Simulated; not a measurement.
# The interstitial B_i (void) in MgF2 (P4_2/mnm) at charge +1, part 2 of 2

How does the lattice of MgF2 (P4_2/mnm) respond to B_i (void) at charge +1, and which states lie at the filling edge? The model is a cell of 72 host atoms with 1 B put in.

Plane-wave PAW DFT, PBEsol; relaxation and single points of a defect supercell at fixed charge in a uniform background.

So far: The structure; Geometry, PBEsol.

### Step 2. Geometry, PBEsol (continued)

Level of this step: plane-wave PAW DFT, PBEsol; relaxation of all atoms of a defect supercell at fixed charge in a uniform background; PAW set soft_1.

The steps of the relaxation:

```csv
step,energy less that of the first step (eV),largest force component (eV/Å)
1,0.0000,3.0034
2,-1.5455,1.9636
3,-2.5578,0.7080
4,-3.0367,1.4839
5,-3.4200,1.0709
6,-3.5671,0.7355
7,-3.6878,0.5278
8,-3.7159,0.2169
9,-3.7394,0.1212
10,-3.7686,0.4597
11,-3.7966,0.4810
12,-3.8455,0.3986
13,-3.8643,0.4175
14,-3.8781,0.2095
15,-3.8501,0.6644
16,-3.8880,0.1191
17,-3.8900,0.0443
18,-3.8911,0.0091
```

Relaxation step 15 was tried and not accepted.

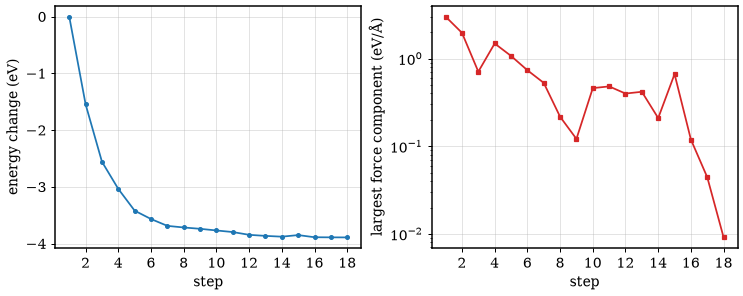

Energy and largest force along the relaxation.

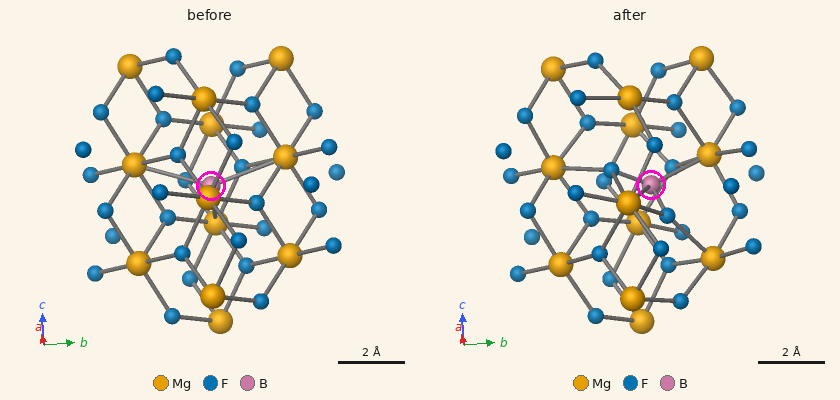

Before and after: the atoms that start within 5 Å of the centre. B73, which moves most, is ringed if it is among them. Bonds to atoms that aren't drawn are left out.

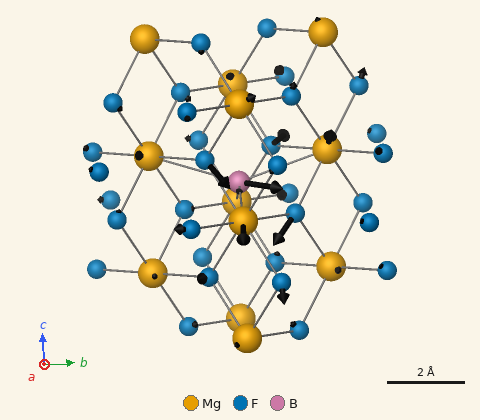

Displacements in the relaxation from the typed sites near the centre, exaggerated; the longest in the cell stands for 0.83 Å. Bonds to atoms that aren't drawn are left out.

The atoms that moved most (Å, from the sites as typed, ahead of the random displacement):

| atom | dx | dy | dz | length |
| --- | --- | --- | --- | --- |
| B73 | 0.571 | 0.594 | -0.052 | 0.826 |
| Mg1 | 0.626 | -0.026 | -0.227 | 0.666 |
| F6 | 0.363 | -0.329 | -0.396 | 0.630 |
| F45 | -0.513 | 0.255 | 0.119 | 0.585 |
| F11 | -0.131 | 0.331 | -0.419 | 0.550 |
| Mg26 | -0.302 | 0.065 | 0.176 | 0.356 |
| F3 | 0.151 | 0.018 | -0.240 | 0.284 |
| F5 | 0.204 | -0.128 | 0.002 | 0.241 |

The largest force component ends at 0.0091 eV/Å, within the tolerance of 0.02 eV/Å. The energy fell by 3.89 eV, counted from the randomly displaced start.

Neighbours of B73 at the end:

```
atom  distance (Å)
  F6         1.401
 F11         1.428
Mg26         2.227
 F40         2.544
 Mg1         2.629
 F12         2.636
 F45         2.722
  F9         2.793
```

Among the atoms that came to bonding distance: F6–B73 1.40 Å (from 1.84); F11–B73 1.43 Å (from 1.84).

### Step 3. Levels and charges at this geometry

Defect states can disperse in a cell of this size, so the energy is taken again at a 2×2×2 shifted mesh, on the relaxed structure. This run also reports how far each state near the gap is spread.

The sampling is now a 2×2×2 shifted mesh.

The input, qp1.point/input.yaml:

```yaml
crystal:
  checkpoint: "../qp1.relax.run"
  host: checkpoint
total_charge: 1
basis:
  ecutwfc: 420
  xc_grid: 2
hamiltonian:
  xc: pbesol
  pseudopotentials: { kind: paw, paw: { folder: soft_1 }, xc_functional: pbe }
kpoints:
  mp_grid: { grid: [2, 2, 2], shift: [0.5, 0.5, 0.5] }
scf:
  occupations: { method: fermi_dirac, width: 0.01 }
  max_iter: 100
output:
  forces: true
  eigenvalues: true
  charged_corrections:
    epsilon: [2.03, 2.03, 2.06]
    static_epsilon: [5.73, 5.73, 4.84]
    defect_position: [0.0, 0.25, 0.25]
  eigenstates: { localisation: true }
  populations: true
  band_densities: [{ bands: [v1, v1] }, { bands: [c1, c1] }]
  write_density: true
  write_potential: true
  volumetric_format: npy
checkpoint:
  read: "../qp1.relax.run"
  write: "../qp1.point.run"
  compress: false
  write_wavefunctions: false
  write_every: 100000
```

The run is started by

```
dft run input.yaml --threads 4 --pin off --max-ram 15073MiB --backend cpu --events-out ev --progress --plain --runs-dir out
```

Numbers of over 12 decimals in the logs are rounded to 6 here.

The log of the run:

```text
[...]
crystal.checkpoint: the structure is that of <dir>, a `relax` run, at its step 18: its result, under pbesol at a charge of 1 e; 73 atoms read, 0 with a starting moment; crystal.structure_sha256 for this input is
[...]
Crystal: 73 atoms, lattice volume = 791.292 Å³
Basis set: ecut = 420 eV, 15483 PW (Γ), exchange–correlation on 128×128×128 points (8 copies of the dense FFT grid, shifted against one another)
Bands: 362, of which v1, the nominal top of the filled ones, is band 289 counted from 1 (288 counted from 0)
Symmetry: 1 space group operations
[...]
k-points: 4 of 8 (time reversal used)
[...]
Stability of the state it starts from, as read at its close in the unpolarized treatment: not read negative (Ritz values of 1 − χ₀K, real part plus size of imaginary part, from 1.0 to 1.4, by its mixing steps under no symmetry)
[...]
iter 1 solved again at ethr=6.35e-8 eV; its pass at ethr=3.10e-3 eV (dr2=3.67e-4 eV) is discarded
[...]
SCF iter   3: F=-84584.145220 eV  HF=-84584.145220 eV  |F-HF|=1.01e-7  |Δ(HF+E_count)|=   3.95e-7  Δρ=4.24e-6  dr2=3.92e-8  ethr=1.73e-11  ⟨swp⟩=12.0  Hψ=9550  notcnv=0
SCF 1 converged in 3 iterations: F = -84584.145220 eV  dr2 = 3.92e-8
[...]
SCF converged after 3 iterations
Free energy (F): -84584.145220 eV
[...]
Internal energy: -84584.145220 eV  (E = F + TS)
E sigma→0 (E₀):  -84584.145220 eV
Fermi energy:    7.110581 eV
[...]
--- Forces (eV/Å), atoms counted from 1 ---
  atom   1  Mg     0.00440847    -0.00000793    -0.00233546
  atom   2  Mg     0.00380335     0.00133787     0.00004313
  [... 3 atoms left out ...]
  atom   6  F     -0.00871299     0.00048558     0.00718044
  [... 1 atom left out ...]
  atom   8  Mg     0.00357505    -0.00106358    -0.00344058
  [... 2 atoms left out ...]
  atom  11  F     -0.00125154     0.00683878     0.00214408
  [... 14 atoms left out ...]
  atom  26  Mg     0.00869173    -0.00031990    -0.00792804
  [... 10 atoms left out ...]
  atom  37  Mg    -0.00148574    -0.00730264    -0.00437654
  [... 1 atom left out ...]
  atom  39  F     -0.00083085     0.00100623     0.00206666
  atom  40  F     -0.00178339     0.00348048     0.00132814
  [... 4 atoms left out ...]
  atom  45  F      0.00655530    -0.00226779    -0.00105051
  atom  46  F     -0.00282654     0.00212789     0.00048883
  [... 26 atoms left out ...]
  atom  73  B      0.00320411    -0.00094341     0.00234251
  max |Σ_I F_I| component: 4.38e-5 eV/Å
[...]
F Makov-Payne    = n/a  (the rows are of the electrons' constant alone; dft place-levels tells what screens the charge)
[...]
--- Band table (eV) ---
[...]
[... further k-points left out ...]
--- Löwdin populations: 73 sites ---
  site symbol       q [e]
     0     Mg      8.3549
     1     Mg      8.3455
  [... 3 atoms left out ...]
     5      F      7.3308
  [... 1 atom left out ...]
     7     Mg      8.3413
  [... 2 atoms left out ...]
    10      F      7.3524
  [... 14 atoms left out ...]
    25     Mg      8.4023
  [... 10 atoms left out ...]
    36     Mg      8.3508
  [... 1 atom left out ...]
    38      F      7.7660
    39      F      7.7364
  [... 4 atoms left out ...]
    44      F      7.7634
    45      F      7.7709
  [... 26 atoms left out ...]
    72      B      3.0040
  spilling = 0.004330 (of n_electrons = 578.000000)
--- Band densities, each state counted as filled ---
  window                                       electrons  max residual (eV)  cut levels
  bands: [v1, v1]                               2.000000             1.2e-9           0
  bands: [c1, c1]                               2.000000             1.2e-4           0
```

Elapsed: 85 s, on 4 threads of Arm Neoverse V1, shared host; peak memory 4.9 GiB; 5.3 min of CPU time.

Under PBEsol at a 2×2×2 shifted mesh the largest force component on this structure is 0.01 eV/Å.

From eigenstates.tsv, first k-point; energies on the run's zero. The participation number counts the atoms that a state is spread over, of 73; bands count from 0.

```csv
spin,band,energy (eV),occupation,participation,largest share on,share
both,283,2.094,2.00,23.3,F21,0.13
both,284,2.129,2.00,25.0,F5,0.09
both,285,2.143,2.00,18.9,F48,0.13
both,286,2.203,2.00,20.1,F54,0.10
both,287,2.339,2.00,26.1,F54,0.10
both,288,5.460,2.00,3.0,B73,0.55
both,289,8.756,0.00,2.8,B73,0.58
both,290,9.946,0.00,63.2,B73,0.04
both,291,10.693,0.00,39.2,F11,0.08
both,292,11.000,0.00,57.2,Mg1,0.03
both,293,11.309,0.00,55.0,F41,0.04
```

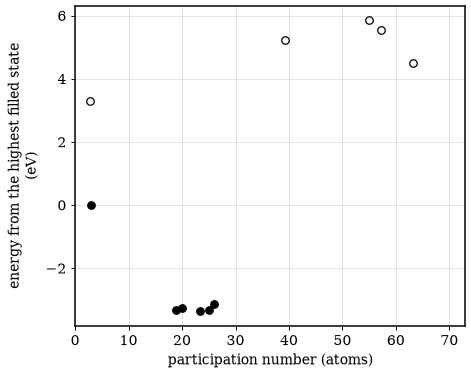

States next to the filling edge at the first k-point: energy against spread. Filled marks are occupied, open marks empty.

Under PBEsol at the first k-point of a 2×2×2 shifted mesh, the highest filled state is spread over 3 of 73 atoms, and the lowest empty one, 3.30 eV above it, is spread over 3 of 73 atoms.

Valence electrons by atom (Löwdin), nearest atoms first, with the excess over far atoms of the same element, which can also hold differences between inequivalent host sites (the log counts sites from 0):

```csv
atom,distance from the centre (Å),electrons,excess
B73,0.82,3.004,-
F11,1.44,7.352,-0.422
F40,1.80,7.736,-0.038
F6,2.03,7.331,-0.444
F45,2.42,7.763,-0.011
Mg37,2.49,8.351,0.009
Mg8,2.54,8.341,-0.001
Mg26,2.58,8.402,0.060
```

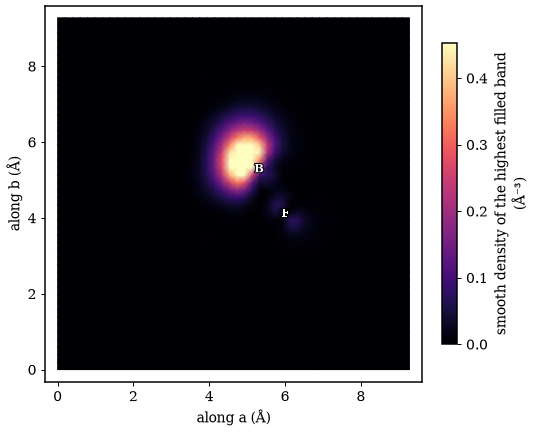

Smooth density of the highest filled band in the ab plane at fractional z = 0.250, through the centre, with atoms of F and B within 0.45 Å of it.

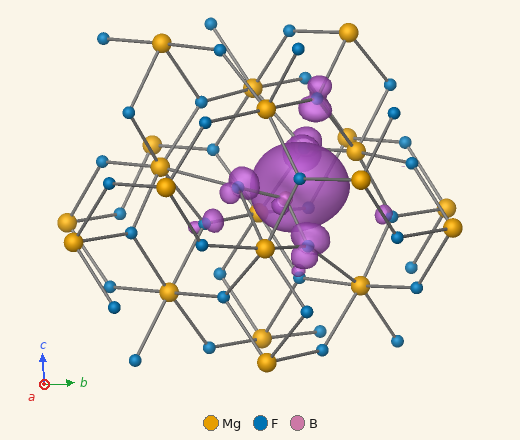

Surface of smooth density of the highest filled band = 0.061 Å⁻³, which holds about 70 % of the integral of its size. Atoms within 5.5 Å of the centre are drawn.

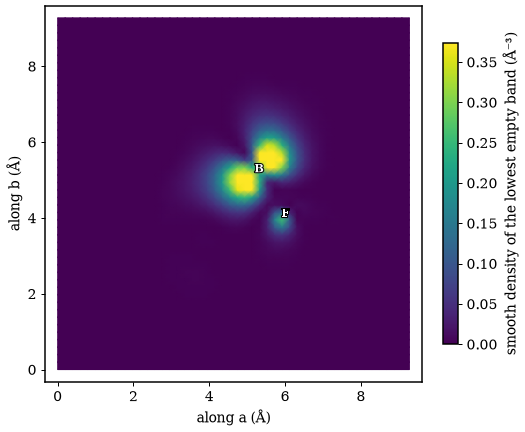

Smooth density of the lowest empty band in the ab plane at fractional z = 0.250, through the centre, with atoms of F and B within 0.45 Å of it.

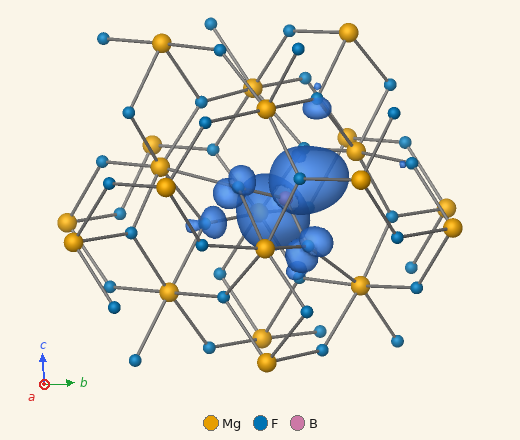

Surface of smooth density of the lowest empty band = 0.057 Å⁻³, which holds about 70 % of the integral of its size. Atoms within 5.5 Å of the centre are drawn.

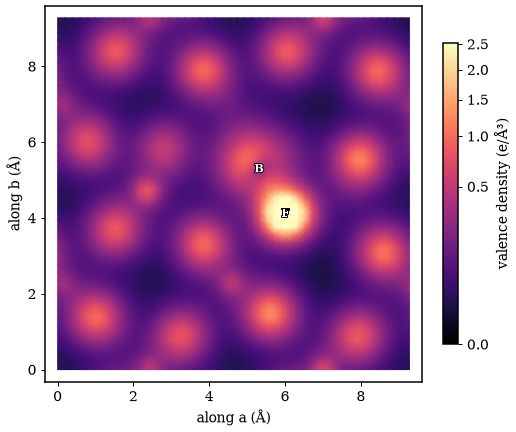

Valence density in the ab plane at fractional z = 0.250, through the centre, with atoms of F and B within 0.45 Å of it. It is the smooth field of the valence electrons, not physical close to the nuclei. The colour scale is stretched toward low values.

From the caveats of place-levels on the PBEsol run of this state at a 2×2×2 shifted mesh, each cut to its opening words:

- charge +1: it parts from the run at its places by a charge that spreads by about 1.8 Å along one vector (1.6 Å or more is wide), by the spins about the atoms, where the [...]
- charge +1: its displacements don't fall off away from the defect: farther atoms stand 0.073 Å off the host's places

### Step 4. What came out

| Quantity | Value |
| --- | --- |
| charge | +1 |
| total moment | none, the run has no spin polarisation |
| energy gained in the first finished relaxation of this state as set up | 3.89 eV, from the start as set up |
| largest displacement from the places given at the start | 0.83 Å |
| neighbours of B73 | F 1.40, F 1.43, Mg 2.23, F 2.54, Mg 2.63, F 2.64 Å |
| highest filled state at the first k-point | spread over 3 of 73 atoms |
| lowest empty state at the first k-point | 3.30 eV above it, spread over 3 of 73 atoms |

**Reading.** At charge +1 the cell relaxes by 3.89 eV from its start (a figure that depends in part on that start) in its first finished relaxation; after the last one (PBEsol) atoms stand up to 0.83 Å from the places given at the start; at the first k-point the highest filled state is spread over 3 of 73 atoms and the lowest empty one lies 3.30 eV above it. place-levels (PBEsol) holds charge +1 at 0 μB, and puts (+2/+1) at 3.43 eV and (+1/0) at 5.56 eV above the valence top, with a gap of 6.89 eV. The energy fell by 3.891 eV from the randomly displaced start; against the sites as typed, B73 ends farthest off, by 0.83 Å. B73 ends 0.82 Å from where it was put, so the defect's name tells the start alone. Against a neutral run at the same places, place-levels reads the difference in charge as wide (1.75 Å where it is widest against the cell, wide from 1.61 Å); the carrier so read can be that of either run. Limits: PBEsol makes the gap too small and tends to spread out bound carriers.

[Logs are printed without paths, hosts, clocks, repeated set-up lines and the standing remarks that a program may print on its own settings, such as how far it seeks lower states.]

[Hosts, paths, dates, database ids (printed as entryN), source tags and the programs' standing remarks are cut or masked in the printed files.]

[A defect's name tells the site on which it was built; relaxed atoms can leave that site.]

[For some hosts the program warned that the k-mesh of the response run may be too coarse for force constants and the static dielectric constant; such warnings are not shown here.]
